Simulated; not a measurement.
# CH₂Mg+ (doublet): one geometry, many settings

What do other methods and options give for CH₂Mg+ (doublet) at this geometry, and how long do they take?

Method: the settings change from run to run; program: unnamed code, Gaussian basis.

28 further runs of the same task are left out: 10 for a known fault of the program, 9 that didn't finish, 9 set aside as unsound or not needed.

## Step 1: The geometry

The geometry is a PBE0/def2-TZVP stationary point (not a proven minimum) of the parent state, kept for this charge and spin.

4 atoms, charge 1, spin multiplicity 2.

Atoms are counted from 1 here; the program's logs count them from 0.

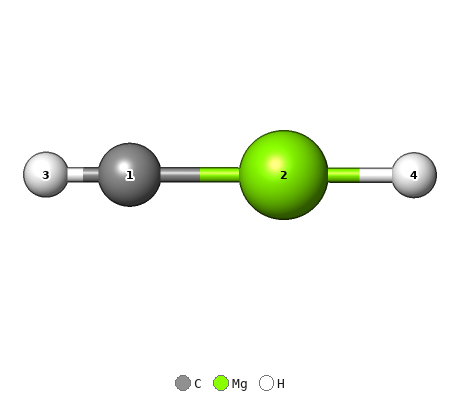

The geometry (carbon grey, magnesium green, hydrogen white); atoms are numbered from 1 in the order of the file.

As a file:

```xyz
4
charge 1, multiplicity 2
C     0.00000    0.00000    1.15540
Mg    0.00000    0.00000   -0.85157
H     0.00000    0.00000    2.24418
H     0.00000    0.00000   -2.54801
```

## Step 2: BCCD on ROHF/6-31G

in.yaml reads:

```yaml
crystal:
  periodic: [false, false, false]
  atoms:
    - {symbol: C, position_ang: [0.000000, 0.000000, 1.155397]}
    - {symbol: Mg, position_ang: [0.000000, 0.000000, -0.851568]}
    - {symbol: H, position_ang: [0.000000, 0.000000, 2.244181]}
    - {symbol: H, position_ang: [0.000000, 0.000000, -2.548010]}
basis:
  gaussian: {orbitals: 6-31G}
total_charge: 1
magnetization: {spin_polarized: false, initial_magnetization: 1}
correlation: {method: bccd, electrons: outside_noble_gas}
output: {forces: true}
```

Run with:

```sh
dft run in.yaml --threads 1 --pin off --events-out ev --progress --plain --max-ram 2393MiB
```

The program printed, shortened:

```text
Functional definition: HF
  name "HF"
  cite "Fock, Z. Phys. 61, 126 (1930) doi:10.1007/BF01340294"
  parent pbe
[...]
323 factors; integrals over basis functions are off by at most 2.6e-4 eV
[...]
mean field -6481.60505930 eV, -238.1945925394 hartree, gradient 7.1e-7 eV, S^2 0.750000; 2 other end points of the search recorded, 0 dependent functions left out
[...]
determinant -6481.60505930 eV, -238.1945925394 hartree, with singles and doubles -6483.86182255 eV, -238.2775270593 hartree
determinant -6478.31469555 eV, -238.0736739021 hartree, with singles and doubles -6480.84167762 eV, -238.1665387804 hartree
6 core orbitals not correlated: weight in the atoms' cores, before any rotation towards them, 1.000 or more for the frozen orbitals, at most 0.000 for the correlated occupied ones
reference -6481.60505930 eV, -238.1945925394 hartree; 4, 3 occupied and 16, 17 virtual orbitals, 323 factors
second order -1.57889083 eV of doubles, -0.02241132 eV of singles
cycle   1  -2.25738730 eV  change   -6.2e-4 eV  update   3.1e-3
[...]
cycle  11  -2.25634272 eV  change    2.0e-7 eV  update   1.1e-6
[...]
Total energy: -6483.86140202 eV, -238.2775116050 hartree
Atom 0 at     0.000000     0.000000     1.155397 Å, force     0.000000    -0.000000     2.253824 eV/Å
Atom 1 at     0.000000     0.000000    -0.851568 Å, force     0.000000    -0.000000    -2.752830 eV/Å
Atom 2 at     0.000000     0.000000     2.244181 Å, force     0.000000    -0.000000     0.621409 eV/Å
Atom 3 at     0.000000     0.000000    -2.548010 Å, force    -0.000000     0.000000    -0.122403 eV/Å
Dipole moment:    -0.000000    -0.000000     0.982748 e Å
```

Run time: 3 s. Hardware: 1 thread of Intel Xeon at 2.50GHz, shared host.

From the report: correlation -2.2563 eV; largest double amplitude 0.07.

## Step 3: NEVPT2(5,3)/6-31G

Edit in.yaml of step 2 so:

```diff
@@ -11,3 +11,2 @@
 magnetization: {spin_polarized: false, initial_magnetization: 1}
-correlation: {method: bccd, electrons: outside_noble_gas}
-output: {forces: true}
+correlation: {method: sc_nevpt2, electrons: all, active_space: {window: {electrons: 5, orbitals: 3}, states: [{multiplicity: 2, weights: [0.5, 0.5]}], root: 1}}
```

The command is unchanged.

The program printed, shortened:

```text
Functional definition: HF
  name "HF"
  cite "Fock, Z. Phys. 61, 126 (1930) doi:10.1007/BF01340294"
  parent pbe
[...]
546 factors; integrals over basis functions are off by at most 2.1e-7 eV
[...]
mean field -6481.60520805 eV, -238.1945980060 hartree, gradient 7.0e-7 eV, S^2 0.750000; 1 other end points of the search recorded, 0 dependent functions left out
reference -6481.60520805 eV, -238.1945980060 hartree; 10, 9 occupied and 16, 17 virtual orbitals, 546 factors
state -6481.53494251 eV, -238.1920157950 hartree
state -6476.65545974 eV, -238.0126981107 hartree
state -6481.53494251 eV, -238.1920157950 hartree; corrected -6483.15598970 eV, -238.2515881806 hartree
state -6476.65545974 eV, -238.0126981107 hartree; corrected -6478.83892651 eV, -238.0929390347 hartree
WARN: 1 active orbitals are nearly empty or full. The corrections depend on them more than the energy does, and are more stable in an active space without them
Total energy: -6478.83892651 eV, -238.0929390347 hartree
```

It took 1.6 s on 1 thread of Intel Xeon at 2.50GHz, shared host.

From the report: 1 determinant; active occupations (of the averaged states) 2.00, 1.50, 1.50. The report marks this result as in doubt.

## Step 4: CASSCF(9,5)/6-31G

Edit in.yaml of step 3 so:

```diff
@@ -11,2 +11,3 @@
 magnetization: {spin_polarized: false, initial_magnetization: 1}
-correlation: {method: sc_nevpt2, electrons: all, active_space: {window: {electrons: 5, orbitals: 3}, states: [{multiplicity: 2, weights: [0.5, 0.5]}], root: 1}}
+correlation: {active_space: {window: {electrons: 9, orbitals: 5}, states: [{multiplicity: 2, weights: [0.5, 1]}], root: 1}}
+scf: {lower_state_search: full}
```

The command is unchanged.

The program printed:

```text
Functional definition: HF
  name "HF"
  cite "Fock, Z. Phys. 61, 126 (1930) doi:10.1007/BF01340294"
  parent pbe
  exchange = exact_x
  correlation = 0
546 factors; integrals over basis functions are off by at most 2.1e-7 eV
mean field evaluation 1: about -6481.1441 eV, gradient 9.1e0 eV
mean field evaluation 2: about -6481.1563 eV, gradient 9.1e0 eV
mean field evaluation 4: about -6481.6044 eV, gradient 3.2e-1 eV
mean field evaluation 8: about -6481.6052 eV, gradient 6.0e-5 eV
mean field evaluation 16: about -6481.6052 eV, gradient 1.7e-5 eV
mean field evaluation 32: about -6480.9756 eV, gradient 7.7e0 eV
mean field -6481.60520805 eV, -238.1945980060 hartree, gradient 7.0e-7 eV, S^2 0.750000; 4 other end points of the search recorded, 0 dependent functions left out
reference -6481.60520805 eV, -238.1945980060 hartree; 10, 9 occupied and 16, 17 virtual orbitals, 546 factors
state -6480.11193818 eV, -238.1397213504 hartree
state -6477.78136140 eV, -238.0540742335 hartree
Total energy: -6477.78136140 eV, -238.0540742335 hartree
```

It took 3.2 s on 1 thread of Intel Xeon at 2.50GHz, shared host.

From the report: 5 determinants; active occupations (of the averaged states) 2.00, 2.00, 2.00, 1.67, 1.33.

## Step 5: CCSD(T) on ROHF/6-31G

Edit in.yaml of step 4 so:

```diff
@@ -11,3 +11,3 @@
 magnetization: {spin_polarized: false, initial_magnetization: 1}
-correlation: {active_space: {window: {electrons: 9, orbitals: 5}, states: [{multiplicity: 2, weights: [0.5, 1]}], root: 1}}
-scf: {lower_state_search: full}
+correlation: {method: ccsd_t, electrons: all, diis_vectors: 2}
+scf: {lower_state_search: light}
```

Launched as before.

The program printed, shortened:

```text
Functional definition: HF
  name "HF"
  cite "Fock, Z. Phys. 61, 126 (1930) doi:10.1007/BF01340294"
  parent pbe
[...]
323 factors; integrals over basis functions are off by at most 2.6e-4 eV
[...]
mean field -6481.60505930 eV, -238.1945925394 hartree, gradient 7.1e-7 eV, S^2 0.750000; 2 other end points of the search recorded, 0 dependent functions left out
[...]
determinant -6481.60505930 eV, -238.1945925394 hartree, with singles and doubles -6483.96978940 eV, -238.2814947677 hartree
determinant -6478.31469555 eV, -238.0736739021 hartree, with singles and doubles -6480.94913235 eV, -238.1704876689 hartree
reference -6481.60505930 eV, -238.1945925394 hartree; 10, 9 occupied and 16, 17 virtual orbitals, 323 factors
second order -1.69128292 eV of doubles, -0.02268270 eV of singles
cycle   1  -2.36465895 eV  change    7.1e-5 eV  update   4.4e-4
[...]
cycle   7  -2.36472696 eV  change   -4.3e-6 eV  update   1.9e-5
perturbative correction -0.02593751 eV, -0.0009531860 hartree
Total energy: -6483.99572377 eV, -238.2824478384 hartree
```

It took 3.1 s on 1 thread of Intel Xeon at 2.50GHz, shared host.

From the report: correlation -2.3907 eV; T1 0.010; largest double amplitude 0.07.

## Step 6: MRCISD+Q(3,6)/6-31G

Edit in.yaml of step 5 so:

```diff
@@ -11,3 +11,3 @@
 magnetization: {spin_polarized: false, initial_magnetization: 1}
-correlation: {method: ccsd_t, electrons: all, diis_vectors: 2}
-scf: {lower_state_search: light}
+correlation: {method: fic_mrcisd_q, electrons: outside_noble_gas, active_space: {window: {electrons: 3, orbitals: 6}}}
+scf: {lower_state_search: full}
```

Same command.

The program printed, shortened:

```text
Functional definition: HF
  name "HF"
  cite "Fock, Z. Phys. 61, 126 (1930) doi:10.1007/BF01340294"
  parent pbe
[...]
323 factors; integrals over basis functions are off by at most 2.6e-4 eV
[...]
mean field -6481.60505930 eV, -238.1945925394 hartree, gradient 7.1e-7 eV, S^2 0.750000; 4 other end points of the search recorded, 0 dependent functions left out
reference -6481.60505930 eV, -238.1945925394 hartree; 10, 9 occupied and 16, 17 virtual orbitals, 323 factors
state -6482.18637393 eV, -238.2159554580 hartree
contracted CI cycle   1: correlation 0.00000000 eV, 0.0000000000 hartree, residual 9.28e0 eV
contracted CI cycle   2: correlation -1.58954247 eV, -0.0584146084 hartree, residual 1.50e0 eV
contracted CI cycle   3: correlation -1.64579317 eV, -0.0604817835 hartree, residual 3.69e-1 eV
contracted CI cycle   4: correlation -1.64879061 eV, -0.0605919372 hartree, residual 1.29e-1 eV
contracted CI cycle   5: correlation -1.64910180 eV, -0.0606033732 hartree, residual 4.66e-2 eV
contracted CI cycle   6: correlation -1.64914577 eV, -0.0606049892 hartree, residual 1.47e-2 eV
contracted CI cycle   7: correlation -1.64915123 eV, -0.0606051897 hartree, residual 5.65e-3 eV
contracted CI cycle   8: correlation -1.64915194 eV, -0.0606052158 hartree, residual 2.19e-3 eV
contracted CI cycle   9: correlation -1.64915203 eV, -0.0606052194 hartree, residual 8.28e-4 eV
state -6482.18637393 eV, -238.2159554580 hartree; corrected -6483.90106885 eV, -238.2789693343 hartree
Total energy: -6483.90106885 eV, -238.2789693343 hartree
```

It took 6.5 s on 1 thread of Intel Xeon at 2.50GHz, shared host.

From the report: 45 determinants; active occupations 1.95, 1.00, 0.04, 0.00, 0.00, 0.00.

## Step 7: CISD/6-31G*

in.yaml reads:

```yaml
crystal:
  periodic: [false, false, false]
  atoms:
    - {symbol: C, position_ang: [0.000000, 0.000000, 1.155397]}
    - {symbol: Mg, position_ang: [0.000000, 0.000000, -0.851568]}
    - {symbol: H, position_ang: [0.000000, 0.000000, 2.244181]}
    - {symbol: H, position_ang: [0.000000, 0.000000, -2.548010]}
basis:
  gaussian: {orbitals: "6-31G*"}
total_charge: 1
magnetization: {spin_polarized: false, initial_magnetization: 1}
correlation: {active_space: {ras: {orbitals: [3, 1, 28], electrons: 7, max_holes: 2, max_particles: 2}, fixed_orbitals: true}}
output: {forces: true}
```

The command is unchanged.

The program printed, shortened:

```text
Functional definition: HF
  name "HF"
  cite "Fock, Z. Phys. 61, 126 (1930) doi:10.1007/BF01340294"
  parent pbe
[...]
343 factors; integrals over basis functions are off by at most 6.8e-4 eV
[...]
mean field -6481.93704394 eV, -238.2067927502 hartree, gradient 2.3e-6 eV, S^2 0.750000; 4 other end points of the search recorded, 0 dependent functions left out
reference -6481.93704394 eV, -238.2067927502 hartree; 10, 9 occupied and 28, 29 virtual orbitals, 343 factors
state -6485.20540384 eV, -238.3269027611 hartree
[...]
Total energy: -6485.20540384 eV, -238.3269027611 hartree
Atom 0 at     0.000000     0.000000     1.155397 Å, force     0.000000    -0.000000     2.378675 eV/Å
Atom 1 at     0.000000     0.000000    -0.851568 Å, force    -0.000000     0.000000    -2.778927 eV/Å
Atom 2 at     0.000000     0.000000     2.244181 Å, force    -0.000000    -0.000000     0.297396 eV/Å
Atom 3 at     0.000000     0.000000    -2.548010 Å, force    -0.000000     0.000000     0.102857 eV/Å
Dipole moment:     0.000000     0.000000     0.998924 e Å
```

It took 4.2 s on 1 thread of Intel Xeon at 2.50GHz, shared host.

From the report: 6,429 determinants.

## Step 8: CCSD(T) on ROHF/6-31G

Edit in.yaml of step 7 so:

```diff
@@ -8,6 +8,6 @@
 basis:
-  gaussian: {orbitals: "6-31G*"}
+  gaussian: {orbitals: 6-31G}
 total_charge: 1
 magnetization: {spin_polarized: false, initial_magnetization: 1}
-correlation: {active_space: {ras: {orbitals: [3, 1, 28], electrons: 7, max_holes: 2, max_particles: 2}, fixed_orbitals: true}}
-output: {forces: true}
+correlation: {method: ccsd_t, electrons: outside_noble_gas}
+accuracy: high
```

The command is unchanged.

The program printed, shortened:

```text
Functional definition: HF
  name "HF"
  cite "Fock, Z. Phys. 61, 126 (1930) doi:10.1007/BF01340294"
  parent pbe
[...]
578 factors; integrals over basis functions are off by at most 3.8e-9 eV
[...]
mean field -6481.60520806 eV, -238.1945980063 hartree, gradient 7.7e-8 eV, S^2 0.750000; 2 other end points of the search recorded, 0 dependent functions left out
[...]
determinant -6481.60520806 eV, -238.1945980063 hartree, with singles and doubles -6483.86197760 eV, -238.2775327572 hartree
determinant -6478.31485312 eV, -238.0736796928 hartree, with singles and doubles -6480.84183686 eV, -238.1665446322 hartree
6 core orbitals not correlated: weight in the atoms' cores, before any rotation towards them, 1.000 or more for the frozen orbitals, at most 0.000 for the correlated occupied ones
reference -6481.60520806 eV, -238.1945980063 hartree; 4, 3 occupied and 16, 17 virtual orbitals, 578 factors
second order -1.57891332 eV of doubles, -0.02241079 eV of singles
cycle   1  -2.25670008 eV  change    6.9e-5 eV  update   4.1e-4
[...]
cycle  20  -2.25673952 eV  change   2.3e-10 eV  update  6.6e-10
perturbative correction -0.02239766 eV, -0.0008230989 hartree
Total energy: -6483.88434524 eV, -238.2783547531 hartree
```

Run time: 3.5 s. Hardware: 1 thread of Intel Xeon at 2.50GHz, shared host.

From the report: correlation -2.2791 eV; T1 0.017; largest double amplitude 0.07.

## Step 9: CCSDT on ROHF/6-31G

Edit in.yaml of step 8 so:

```diff
@@ -11,3 +11,2 @@
 magnetization: {spin_polarized: false, initial_magnetization: 1}
-correlation: {method: ccsd_t, electrons: outside_noble_gas}
-accuracy: high
+correlation: {method: ccsdt, electrons: valence}
```

Launched as before.

The program printed, shortened:

```text
Functional definition: HF
  name "HF"
  cite "Fock, Z. Phys. 61, 126 (1930) doi:10.1007/BF01340294"
  parent pbe
[...]
546 factors; integrals over basis functions are off by at most 2.1e-7 eV
[...]
mean field -6481.60520805 eV, -238.1945980060 hartree, gradient 7.0e-7 eV, S^2 0.750000; 2 other end points of the search recorded, 0 dependent functions left out
[...]
determinant -6481.60520805 eV, -238.1945980060 hartree, with singles and doubles -6483.94061583 eV, -238.2804226591 hartree
determinant -6478.31485311 eV, -238.0736796923 hartree, with singles and doubles -6480.91995591 eV, -238.1694154545 hartree
2 core orbitals not correlated: weight in the atoms' cores, before any rotation towards them, 1.000 or more for the frozen orbitals, at most 0.000 for the correlated occupied ones
reference -6481.60520805 eV, -238.1945980060 hartree; 8, 7 occupied and 16, 17 virtual orbitals, 546 factors
second order -1.65912407 eV of doubles, -0.02241215 eV of singles
cycle   1  -2.09172986 eV  change   -4.1e-1 eV  update   5.8e-2
[...]
cycle  15  -2.36928303 eV  change   -2.7e-7 eV  update   1.8e-6
Total energy: -6483.97449108 eV, -238.2816675513 hartree
```

Run time: 9.5 s. Hardware: 1 thread of Intel Xeon at 2.50GHz, shared host.

From the report: correlation -2.3693 eV; T1 0.012; largest double amplitude 0.07.

## Step 10: MRCISD+Q(relaxed)(11,7)/STO-3G

Edit in.yaml of step 9 so:

```diff
@@ -8,5 +8,5 @@
 basis:
-  gaussian: {orbitals: 6-31G}
+  gaussian: {orbitals: STO-3G, fitting: {mean_field: def2-universal-jkfit}}
 total_charge: 1
 magnetization: {spin_polarized: false, initial_magnetization: 1}
-correlation: {method: ccsdt, electrons: valence}
+correlation: {method: fic_mrcisd_q_relaxed, electrons: valence, active_space: {window: {electrons: 11, orbitals: 7}}}
```

The command is unchanged.

The program printed, shortened:

```text
Functional definition: HF
  name "HF"
  cite "Fock, Z. Phys. 61, 126 (1930) doi:10.1007/BF01340294"
  parent pbe
[...]
223 factors; integrals over basis functions are off by at most 6.5e-3 eV
[...]
mean field -6404.29875801 eV, -235.3536383673 hartree, gradient 7.8e-6 eV, S^2 0.750000; 2 other end points of the search recorded, 0 dependent functions left out
reference -6404.29875801 eV, -235.3536383673 hartree; 10, 9 occupied and 6, 7 virtual orbitals, 223 factors
state -6404.69987504 eV, -235.3683791463 hartree
contracted CI cycle   1: correlation 0.00000000 eV, 0.0000000000 hartree, residual 1.12e1 eV
contracted CI cycle   2: correlation -1.61822753 eV, -0.0594687647 hartree, residual 3.73e0 eV
contracted CI cycle   3: correlation -1.78711506 eV, -0.0656752671 hartree, residual 9.07e-1 eV
contracted CI cycle   4: correlation -1.80325592 eV, -0.0662684329 hartree, residual 2.86e-1 eV
contracted CI cycle   5: correlation -1.80480875 eV, -0.0663254981 hartree, residual 9.96e-2 eV
contracted CI cycle   6: correlation -1.80498461 eV, -0.0663319609 hartree, residual 3.67e-2 eV
contracted CI cycle   7: correlation -1.80500890 eV, -0.0663328537 hartree, residual 1.23e-2 eV
contracted CI cycle   8: correlation -1.80501111 eV, -0.0663329346 hartree, residual 3.41e-3 eV
contracted CI cycle   9: correlation -1.80501126 eV, -0.0663329403 hartree, residual 1.09e-3 eV
state -6404.69987504 eV, -235.3683791463 hartree; corrected -6406.58594702 eV, -235.4376910131 hartree
WARN: 3 active orbitals are nearly empty or full. The corrections depend on them more than the energy does, and are more stable in an active space without them
Total energy: -6406.58594702 eV, -235.4376910131 hartree
```

Run time: 3.3 s. Hardware: 1 thread of Intel Xeon at 2.50GHz, shared host.

From the report: 48 determinants; active occupations 2.00, 2.00, 2.00, 2.00, 1.97, 1.00, 0.03. The report marks this result as in doubt.

## Step 11: The runs in one table

Where basis and cores are those of an earlier FCI/6-31G run (-6483.8947 eV), and the state is the same kind, the miss against it is given. † marks a result that the program doubts.

| level | correlated | functions | energy (eV) | from FCI (meV) | time |
| --- | --- | --- | --- | --- | --- |
| BCCD on ROHF/6-31G | outside noble gas | 26 | -6483.8614 | 33.3 | 3 s |
| NEVPT2(5,3)/6-31G (excited root 1 of an average) † | all | 26 | -6478.8389 |  | 1.6 s |
| CASSCF(9,5)/6-31G (excited root 1 of an average) |  | 26 | -6477.7814 |  | 3.2 s |
| CCSD(T) on ROHF/6-31G | all | 26 | -6483.9957 |  | 3.1 s |
| MRCISD+Q(3,6)/6-31G | outside noble gas | 26 | -6483.9011 | -6.4 | 6.5 s |
| CISD/6-31G* | outside noble gas | 38 | -6485.2054 |  | 4.2 s |
| CCSD(T) on ROHF/6-31G | outside noble gas | 26 | -6483.8843 | 10.3 | 3.5 s |
| CCSDT on ROHF/6-31G | valence | 26 | -6483.9745 |  | 9.5 s |
| MRCISD+Q(relaxed)(11,7)/STO-3G † | valence | 16 | -6406.5859 |  | 3.3 s |

## Step 12: What came out

| quantity | value |
| --- | --- |
| runs | 9 |
| quickest | NEVPT2(5,3)/6-31G (excited root 1 of an average) †, 1.6 s |
| slowest | CCSDT on ROHF/6-31G, 9.5 s |

**Reading.** Total energies in different bases, with other cores or another treatment of relativity can't be set against each other. CCSDT on ROHF/6-31G took 6 times as long as NEVPT2(5,3)/6-31G (excited root 1 of an average) †; the jobs differ in more than the method. Among the correlated runs with a miss given, it spans -6 to +33 meV.
